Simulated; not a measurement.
# Structure of LaAgSb₂

LaAgSb₂ in the tetragonal space group P4/nmm, with a = 4.374 Å and c = 10.684 Å. This is the relaxed structure, by PBEsol.

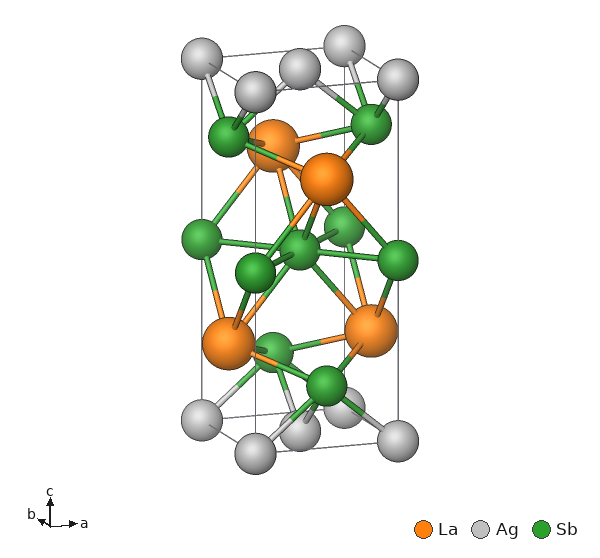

The picture shows more atoms than one cell owns: a corner is shared by eight cells, an edge by four and a face by two. That gives:

| element | place | drawn | share of each | atoms |
| --- | --- | --- | --- | --- |
| La | on a face | 4 | 1/2 | 2 |
| Ag | at a corner | 8 | 1/8 | 1 |
| Ag | on a face | 2 | 1/2 | 1 |
| Sb | on an edge | 4 | 1/4 | 1 |
| Sb | on a face | 4 | 1/2 | 2 |
| Sb | inside | 1 | 1 | 1 |

So the cell holds 2 La, 2 Ag and 4 Sb, which is two formula units of LaAgSb₂.

Its volume is 204.37 Å³ and the atoms in it weigh 980.59 u, so the density is 980.59 × 1.6605 / 204.37 = 7.97 g/cm³.

Cost of the run (cell relaxation, PBEsol, LaAgSb2, 8 atoms, k-mesh 8×8×4, cutoff 420 eV): 3.4 s of wall time on 1 × NVIDIA GB200 with 16 threads of Arm Neoverse V2, shared host.
